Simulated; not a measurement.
# V2O5: the cell at several levels of theory, part 3 of 3

Plane waves. The steps go on from the part before.

### 4 PBE-D4: cell and atoms

Input file input.yaml:

```yaml
crystal:
  lattice:
    - [3.5451622222, 0.0, 0.0]
    - [0.0, 11.5949766449, 0.0]
    - [0.0, 0.0, 4.4014875755]
  atoms:
    - { symbol: V, position: [0.0, 0.8521360357, 0.1126821953] }
    - { symbol: V, position: [0.0, 0.1478639643, 0.1126821953] }
    - { symbol: V, position: [0.5, 0.3521360357, 0.8873178047] }
    - { symbol: V, position: [0.5, 0.6478639643, 0.8873178047] }
    - { symbol: O, position: [0.0, 0.8551983565, 0.4725057775] }
    - { symbol: O, position: [0.0, 0.1448016435, 0.4725057775] }
    - { symbol: O, position: [0.5, 0.3551983565, 0.5274942225] }
    - { symbol: O, position: [0.5, 0.6448016435, 0.5274942225] }
    - { symbol: O, position: [0.0, 0.6811694768, 0.996143407] }
    - { symbol: O, position: [0.0, 0.3188305232, 0.996143407] }
    - { symbol: O, position: [0.5, 0.1811694768, 0.003856593] }
    - { symbol: O, position: [0.5, 0.8188305232, 0.003856593] }
    - { symbol: O, position: [0.0, 0.0, 1.0033790309] }
    - { symbol: O, position: [0.5, 0.5, -0.0033790309] }
kpoints:
  mp_grid: { grid: [6, 2, 6] }
hamiltonian:
  xc: pbe
  dispersion: d4
scf:
  occupations: { method: fermi_dirac, width: 0.02 }
relax:
  f_tol: 0.005
  cell: {}
```

Run with:

```console
$ dft run input.yaml --threads 8 --pin off --max-ram 20275MiB --backend cpu --events-out ev --progress --plain --runs-dir out
```

Output:

```text
Warning: RAYON_NUM_THREADS=8 ignored (pool sized by the plan → 8); use --threads N
Engine: dft, aarch64-unknown-linux-gnu
Pseudopotentials: kind: paw
Pseudopotential: V, paw, valence charge 13, recommended cutoff 420 eV (normal), V.paw
Pseudopotential: O, paw, valence charge 6, recommended cutoff 420 eV (normal), O.paw
Functional definition: PBE
  parameter kappa = 0.804
  parameter beta = 0.06672455060314922
  exchange = pbe_x(kappa = kappa, mu = beta*pi^2/3)
  correlation = pbe_c(beta = beta)
Crystal: 14 atoms, lattice volume = 180.928 Å³
Basis set: ecut = 420 eV, 3511 PW (Γ), exchange–correlation on 48×160×60 points (8 copies of the dense FFT grid, shifted against one another)
Bands: 70, of which v1, the nominal top of the filled ones, is band 56 counted from 1 (55 counted from 0)
Symmetry: 8 space group operations
Space group: Pmmn (ITA 59), of the structure as read, at distance tolerance 5.7e-5 Å
k-points: 32 of 72
Non-local potential: V, projectors of the file, l = 0: 3, l = 1: 2, l = 2: 3, l = 3: 1
Non-local potential: O, projectors of the file, l = 0: 2, l = 1: 2, l = 2: 1
PAW form: soft (Blöchl's): semilocal exchange-correlation on the pseudo side does not see the compensation charge
PAW one-centre angular grid: V, 590 points (default); XC on 64 Gauss nodes
PAW one-centre angular grid: O, 110 points (default); XC on 64 Gauss nodes
Initial density: superposition of atomic densities (neutral atoms: chi_scale 0, normalization atom), corrected by the library's trained network
Initial wavefunctions: pseudopotential atomic-orbital guess
Functional: x = pbe(κ = 0.804, μ = 0.2195149727645171), c = pbe(β = 0.06672455060314922)
SCF iter   1: F=—  HF=-17333.553473 eV  |F-HF|=—  |Δ(HF+E_count)|=         —  Δρ=8.04e-3  dr2=1.43e-1  ethr=1.77e-3  ⟨swp⟩=5.2  Hψ=7744  notcnv=0  defer=94
preconditioner: auto → Resta (q_TF=auto, 2.519 Å⁻¹)  ε∞=7.6  [insulator: Δε(μ)=1.915 eV  Ē_g=9.585 eV  σ=0.020 eV  W_gap=1.00  n_scr=48 (ndim 8)  ℏωp=24.7 eV  f_vac=0.164  D(μ)=0.00/eV (n_scr^D=0)  ε∞_Penn≈7.6]
SCF iter   2: F=—  HF=-17333.552625 eV  |F-HF|=—  |Δ(HF+E_count)|=   8.47e-4  Δρ=8.94e-3  dr2=1.24e-1  ethr=1.27e-4  ⟨swp⟩=2.1  Hψ=3589  notcnv=0  defer=245
SCF iter   3: F=—  HF=-17333.539606 eV  |F-HF|=—  |Δ(HF+E_count)|=   1.30e-2  Δρ=2.79e-3  dr2=1.34e-2  ethr=1.11e-4  ⟨swp⟩=2.0  Hψ=3127  notcnv=0  defer=245
SCF iter   4: F=—  HF=-17333.539256 eV  |F-HF|=—  |Δ(HF+E_count)|=   3.50e-4  Δρ=1.22e-3  dr2=3.41e-3  ethr=1.19e-5  ⟨swp⟩=2.0  Hψ=3158  notcnv=0  defer=245
SCF iter   5: F=—  HF=-17333.539004 eV  |F-HF|=—  |Δ(HF+E_count)|=   2.52e-4  Δρ=3.66e-4  dr2=3.19e-4  ethr=3.05e-6  ⟨swp⟩=2.0  Hψ=2958  notcnv=0  defer=245
SCF iter   6: F=—  HF=-17333.539069 eV  |F-HF|=—  |Δ(HF+E_count)|=   6.47e-5  Δρ=2.24e-4  dr2=1.17e-4  ethr=2.84e-7  ⟨swp⟩=2.0  Hψ=3100  notcnv=0  defer=245
SCF iter   7: F=—  HF=-17333.539060 eV  |F-HF|=—  |Δ(HF+E_count)|=   9.18e-6  Δρ=8.37e-5  dr2=1.50e-5  ethr=1.04e-7  ⟨swp⟩=2.0  Hψ=3145  notcnv=0  defer=245
SCF iter   8: F=—  HF=-17333.539386 eV  |F-HF|=—  |Δ(HF+E_count)|=   3.27e-4  Δρ=3.14e-5  dr2=1.88e-6  ethr=1.34e-8  ⟨swp⟩=2.0  Hψ=3768  notcnv=0  defer=245
SCF iter   9: F=—  HF=-17333.539388 eV  |F-HF|=—  |Δ(HF+E_count)|=   1.68e-6  Δρ=8.41e-6  dr2=1.54e-7  ethr=1.68e-9  ⟨swp⟩=2.0  Hψ=2933  notcnv=0  defer=245
SCF iter  10: F=-17333.539388 eV  HF=-17333.539388 eV  |F-HF|=6.98e-10  |Δ(HF+E_count)|=   1.82e-7  Δρ=3.69e-6  dr2=3.08e-8  ethr=8.93e-11  ⟨swp⟩=4.0  Hψ=6892  notcnv=0
SCF 1 converged in 10 iterations: F = -17333.539388 eV  dr2 = 3.08e-8
relax step   1: F+E_penalty+E_count = -17333.53938811 eV  Δ(F+E_penalty+E_count) = +0.000e0 eV  max|allowed force component| = 5.008e-2 eV/Å  Δτ_max = 0.0000 Å  P = -0.167 GPa  Ω = 180.928 Å³  (10 SCF iters, dr2 threshold 1.00e-7 eV, accepted)
Crystal: 14 atoms, lattice volume = 181.165 Å³
Basis set: ecut = 420 eV, 3523 PW (Γ), exchange–correlation on 48×160×60 points (8 copies of the dense FFT grid, shifted against one another)
Initial density: handed on by an earlier stage of this run
Initial wavefunctions: those handed on with the density
iter 1 solved again at ethr=5.21e-7 eV; its pass at ethr=3.10e-3 eV (dr2=5.83e-4 eV) is discarded
SCF iter   1: F=—  HF=-17333.538410 eV  |F-HF|=—  |Δ(HF+E_count)|=         —  Δρ=6.15e-4  dr2=5.92e-4  ethr=5.21e-7  ⟨swp⟩=2.8  Hψ=8694  notcnv=0  defer=2
preconditioner: auto → Resta (q_TF=auto, 2.518 Å⁻¹)  ε∞=7.7  [insulator: Δε(μ)=1.855 eV  Ē_g=9.555 eV  σ=0.020 eV  W_gap=1.00  n_scr=48 (ndim 8)  ℏωp=24.7 eV  f_vac=0.163  D(μ)=0.00/eV (n_scr^D=0)  ε∞_Penn≈7.7]
SCF iter   2: F=—  HF=-17333.538419 eV  |F-HF|=—  |Δ(HF+E_count)|=   9.01e-6  Δρ=6.04e-4  dr2=6.64e-4  ethr=5.21e-7  ⟨swp⟩=2.0  Hψ=3338  notcnv=0
SCF iter   3: F=—  HF=-17333.538341 eV  |F-HF|=—  |Δ(HF+E_count)|=   7.84e-5  Δρ=1.69e-4  dr2=2.06e-5  ethr=5.21e-7  ⟨swp⟩=2.0  Hψ=2771  notcnv=0
SCF iter   4: F=—  HF=-17333.538693 eV  |F-HF|=—  |Δ(HF+E_count)|=   3.52e-4  Δρ=7.65e-5  dr2=5.50e-6  ethr=1.84e-8  ⟨swp⟩=2.0  Hψ=3885  notcnv=0
SCF iter   5: F=—  HF=-17333.538693 eV  |F-HF|=—  |Δ(HF+E_count)|=   2.14e-7  Δρ=1.68e-5  dr2=5.05e-7  ethr=4.91e-9  ⟨swp⟩=2.4  Hψ=3476  notcnv=0
SCF iter   6: F=—  HF=-17333.538693 eV  |F-HF|=—  |Δ(HF+E_count)|=   1.47e-7  Δρ=9.30e-6  dr2=2.12e-7  ethr=1.40e-10  ⟨swp⟩=4.4  Hψ=7108  notcnv=0
SCF iter   7: F=-17333.538693 eV  HF=-17333.538693 eV  |F-HF|=9.01e-9  |Δ(HF+E_count)|=   7.14e-9  Δρ=4.26e-6  dr2=4.11e-8  ethr=1.40e-10  ⟨swp⟩=4.5  Hψ=6459  notcnv=0
SCF 2 converged in 7 iterations: F = -17333.538693 eV  dr2 = 4.11e-8
relax step   2: F+E_penalty+E_count = -17333.53869335 eV  Δ(F+E_penalty+E_count) = +6.948e-4 eV  max|allowed force component| = 2.353e-2 eV/Å  Δτ_max = 0.0035 Å  P = -0.094 GPa  Ω = 181.165 Å³  energy of the carried Pulay correction = -1.002e-3 eV  (7 SCF iters, dr2 threshold 1.57e-7 eV, accepted)
Crystal: 14 atoms, lattice volume = 181.126 Å³
iter 1 solved again at ethr=2.16e-8 eV; its pass at ethr=3.10e-3 eV (dr2=2.42e-5 eV) is discarded
SCF iter   1: F=—  HF=-17333.538574 eV  |F-HF|=—  |Δ(HF+E_count)|=         —  Δρ=1.57e-4  dr2=2.35e-5  ethr=2.16e-8  ⟨swp⟩=2.4  Hψ=8204  notcnv=0
preconditioner: auto → Resta (q_TF=auto, 2.518 Å⁻¹)  ε∞=7.7  [insulator: Δε(μ)=1.861 eV  Ē_g=9.562 eV  σ=0.020 eV  W_gap=1.00  n_scr=48 (ndim 8)  ℏωp=24.7 eV  f_vac=0.162  D(μ)=0.00/eV (n_scr^D=0)  ε∞_Penn≈7.7]
SCF iter   2: F=—  HF=-17333.538922 eV  |F-HF|=—  |Δ(HF+E_count)|=   3.48e-4  Δρ=8.20e-5  dr2=9.33e-6  ethr=2.10e-8  ⟨swp⟩=2.0  Hψ=3328  notcnv=0
SCF iter   3: F=—  HF=-17333.538922 eV  |F-HF|=—  |Δ(HF+E_count)|=   8.26e-8  Δρ=7.46e-5  dr2=9.57e-6  ethr=8.33e-9  ⟨swp⟩=2.4  Hψ=3481  notcnv=0
SCF iter   4: F=—  HF=-17333.538921 eV  |F-HF|=—  |Δ(HF+E_count)|=   1.18e-6  Δρ=1.62e-5  dr2=5.11e-7  ethr=8.33e-9  ⟨swp⟩=2.0  Hψ=2763  notcnv=0
SCF iter   5: F=—  HF=-17333.538921 eV  |F-HF|=—  |Δ(HF+E_count)|=   3.55e-8  Δρ=7.49e-6  dr2=1.07e-7  ethr=4.56e-10  ⟨swp⟩=2.0  Hψ=3171  notcnv=0
SCF iter   6: F=-17333.538921 eV  HF=-17333.538921 eV  |F-HF|=3.21e-9  |Δ(HF+E_count)|=   6.50e-9  Δρ=3.35e-6  dr2=2.09e-8  ethr=4.46e-11  ⟨swp⟩=4.8  Hψ=7106  notcnv=0
SCF 3 converged in 6 iterations: F = -17333.538921 eV  dr2 = 2.09e-8
relax step   3: F+E_penalty+E_count = -17333.53892103 eV  Δ(F+E_penalty+E_count) = -2.277e-4 eV  max|allowed force component| = 3.006e-3 eV/Å  Δτ_max = 0.0013 Å  P = +0.014 GPa  Ω = 181.126 Å³  energy of the carried Pulay correction = -8.362e-4 eV  (6 SCF iters, dr2 threshold 5.00e-8 eV, accepted)
Initial wavefunctions: pseudopotential atomic-orbital guess (no wavefunctions were taken with the density)
iter 1 solved again at ethr=6.79e-8 eV; its pass at ethr=3.10e-3 eV (dr2=7.60e-5 eV) is discarded
SCF iter   1: F=—  HF=-17333.539424 eV  |F-HF|=—  |Δ(HF+E_count)|=         —  Δρ=3.77e-5  dr2=2.01e-7  ethr=6.79e-8  ⟨swp⟩=3.5  Hψ=13895  notcnv=0
SCF iter   2: F=—  HF=-17333.539834 eV  |F-HF|=—  |Δ(HF+E_count)|=   4.10e-4  Δρ=2.09e-5  dr2=1.85e-7  ethr=1.80e-10  ⟨swp⟩=3.2  Hψ=4726  notcnv=0
SCF iter   3: F=—  HF=-17333.539846 eV  |F-HF|=—  |Δ(HF+E_count)|=   1.25e-5  Δρ=1.32e-5  dr2=7.83e-8  ethr=1.65e-10  ⟨swp⟩=2.0  Hψ=3271  notcnv=0
SCF iter   4: F=—  HF=-17333.539853 eV  |F-HF|=—  |Δ(HF+E_count)|=   6.38e-6  Δρ=6.69e-6  dr2=1.20e-8  ethr=6.99e-11  ⟨swp⟩=2.0  Hψ=2611  notcnv=0
SCF iter   5: F=—  HF=-17333.539855 eV  |F-HF|=—  |Δ(HF+E_count)|=   2.22e-6  Δρ=2.42e-6  dr2=4.62e-9  ethr=1.07e-11  ⟨swp⟩=2.0  Hψ=3276  notcnv=0
SCF iter   6: F=—  HF=-17333.539855 eV  |F-HF|=—  |Δ(HF+E_count)|=   2.52e-7  Δρ=6.85e-7  dr2=9.49e-10  ethr=4.13e-12  ⟨swp⟩=2.0  Hψ=2397  notcnv=0
SCF iter   7: F=-17333.539855 eV  HF=-17333.539855 eV  |F-HF|=7.28e-12  |Δ(HF+E_count)|=  2.33e-10  Δρ=2.20e-7  dr2=5.80e-11  ethr=1.00e-12  ⟨swp⟩=2.8  Hψ=7931  notcnv=0
SCF 4 converged in 7 iterations: F = -17333.539855 eV  dr2 = 5.80e-11
relax step   4: F+E_penalty+E_count = -17333.53985506 eV  Δ(F+E_penalty+E_count) = -9.340e-4 eV  max|allowed force component| = 3.017e-3 eV/Å  Δτ_max = 0.0000 Å  P = +0.022 GPa  Ω = 181.126 Å³  stress off target by 4.87e-2 GPa  SCF on the basis re-selected at this cell (its energy is not comparable with the rows above)  (7 SCF iters)
basis re-selected at this cell: Δ(F+E_penalty+E_count) = -9.340e-4 eV, ΔP = +0.008 GPa vs the last step (what re-selecting the basis moved, of the pressure what is left beyond the Pulay correction that the steps carried, after the strain that the cell walked since its last selection, with what the two solves' SCF thresholds leave and, on support functions, any second-order correction that the steps lacked; it is no measure of the basis error at this ecutwfc). This SCF's stress stands 4.87e-2 GPa from its target on what of the cell is left free (relax.cell.stress_tol is 5.00e-2 GPa) and its largest allowed force component is 3.02e-3 eV/Å (relax.f_tol is 5.00e-3 eV/Å): within both
SCF converged after 7 iterations
Free energy (F): -17333.539855 eV
Harris-Foulkes:  -17333.539855 eV  (|F-HF|=7.28e-12)
Internal energy: -17333.539855 eV  (E = F + TS)
E sigma→0 (E₀):  -17333.539855 eV
Fermi energy:    5.004886 eV
--- Per-component energies (eV) ---
  E_band       = -1429.105809
  E_kinetic    = 3085.630971
  E_local      = -11275.707384  (includes V_loc(G=0)·N_el)
  E_nonlocal   = 274.889090
  E_hartree    = 4603.237231
  E_xc         = -1254.559926
  E_vxc        = -1595.505905  (∫ρ·V_xc dr)
  E_paw        = -6016.587320  (= ΣΔE_a)
  E_vpaw       = -1124.911860  (= ΣTr[D̂ρ^β])
  E_aug_tail   = 0.024928  (compensation charges beyond the density's cutoff)
  E_ewald      = -6748.258707
  E_disp       = -2.208739  (pairwise vdW)
  E_smearing   = -0.000000  (= −TS)
  E_closure    = -0.000000  (closes the sum)
  Σ components = -17333.539855   (vs F -17333.539855, Δ=0.00e0)
--- Forces (eV/Å), atoms counted from 1 ---
  atom   1  V      0.00000000     0.00040418    -0.00188008
  atom   2  V      0.00000000    -0.00040418    -0.00188008
  atom   3  V      0.00000000     0.00040418     0.00188008
  atom   4  V      0.00000000    -0.00040418     0.00188008
  atom   5  O      0.00000000     0.00162351     0.00258790
  atom   6  O      0.00000000    -0.00162351     0.00258790
  atom   7  O      0.00000000     0.00162351    -0.00258790
  atom   8  O      0.00000000    -0.00162351    -0.00258790
  atom   9  O      0.00000000    -0.00162015    -0.00301671
  atom  10  O      0.00000000     0.00162015    -0.00301671
  atom  11  O      0.00000000    -0.00162015     0.00301671
  atom  12  O      0.00000000     0.00162015     0.00301671
  atom  13  O      0.00000000     0.00000000     0.00081276
  atom  14  O      0.00000000    -0.00000000    -0.00081276
  max |Σ_I F_I| component: 5.42e-19 eV/Å
--- Stress (GPa, compression-positive) ---
       -0.006243       0.000000       0.000000
        0.000000       0.023330       0.000000
        0.000000       0.000000       0.048727
  P = ⅓ Tr σ = 0.0219 GPa (0.219 kbar)
--- Relaxed structure (3 steps of the walk, 3 accepted, 1 SCFs on fresh bases) ---
  F+E_penalty+E_count = -17333.53985506 eV   max|allowed force component| = 3.017e-3 eV/Å   (the final SCF, on the basis selected at the relaxed cell)
  cell:  # Å, volume = 181.1261 Å³
    - [3.5436075164372807, 0.0, 0.0]
    - [0.0, 11.595971331307732, 0.0]
    - [0.0, 0.0, 4.407865473933087]
  atoms:
    - { symbol: V, position: [-1.2126245568682988e-37, 0.8521536294352005, 0.11266395058026869] }
    - { symbol: V, position: [-1.2126245568682988e-37, 0.14784637056479977, 0.11266395058026869] }
    - { symbol: V, position: [0.5, 0.3521536294352003, 0.8873360494197313] }
    - { symbol: V, position: [0.5, 0.6478463705647999, 0.8873360494197313] }
    - { symbol: O, position: [-1.2126245568682988e-37, 0.855088887527938, 0.4717464492129097] }
    - { symbol: O, position: [3.0315613921707473e-37, 0.14491111247206206, 0.4717464492129097] }
    - { symbol: O, position: [0.5, 0.355088887527938, 0.5282535507870904] }
    - { symbol: O, position: [0.5, 0.6449111124720621, 0.5282535507870904] }
    - { symbol: O, position: [3.0315613921707473e-37, 0.681279833804366, 0.9957204118011677] }
    - { symbol: O, position: [-1.2126245568682988e-37, 0.3187201661956341, 0.9957204118011677] }
    - { symbol: O, position: [0.5, 0.18127983380436602, 0.004279588198832336] }
    - { symbol: O, position: [0.5, 0.8187201661956344, 0.004279588198832336] }
    - { symbol: O, position: [-1.2126245568682988e-37, 3.0055563380116882e-21, 1.0041067694164936] }
    - { symbol: O, position: [0.5, 0.5, -0.004106769416493777] }
```

It took 13 s on 8 threads of Arm Neoverse V2, shared host; peak memory 1 GiB.

The steps:

```
step  energy change (meV/atom)  largest force (eV/Å)  pressure (GPa)  volume (Å³/atom)
   1                       0.0                0.0501           -0.17            12.923
   2                       0.0                0.0235           -0.09            12.940
   3                       0.0                0.0030            0.01            12.938
   4                       0.0                0.0030            0.02            12.938
```

Step 4 solves the same cell on a plane-wave basis chosen anew, so the energy can jump there without a move.

The table lists every geometry solved, with passes on a fresh basis, whose energies don't compare exactly with the rows above.

|  | before | after | change |
| --- | --- | --- | --- |
| a (Å) | 3.545 | 3.544 | -0.04 % |
| b (Å) | 11.595 | 11.596 | +0.01 % |
| c (Å) | 4.401 | 4.408 | +0.14 % |
| volume (Å³/atom) | 12.923 | 12.938 | +0.11 % |
| shortest distance (Å) | 1.584 | 1.583 | -0.06 % |
| space group | Pmmn | Pmmn | same |

### 5 The cells side by side

The summary covers parts 1 to 3.

| level | a (Å) | b (Å) | c (Å) | volume (Å³/atom) | space group | SCF geometries |
| --- | --- | --- | --- | --- | --- | --- |
| PBE-D3(BJ) | 3.545 | 11.595 | 4.401 | 12.923 | Pmmn | 11 |
| r2SCAN+rVV10 | 3.535 | 11.564 | 4.221 | 12.325 | Pmmn | 9 |
| PBE-D4 | 3.544 | 11.596 | 4.408 | 12.938 | Pmmn | 4 |

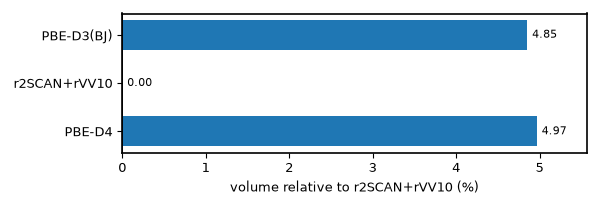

Relaxed volume of each level against r2SCAN+rVV10.

**Reading.** From the start to the first minimum the volume moved by +1.0 %. The volume runs from r2SCAN+rVV10 (least) to PBE-D4 (most), a spread of 5.0 %, or 1.6 % in length if all axes shared it alike.
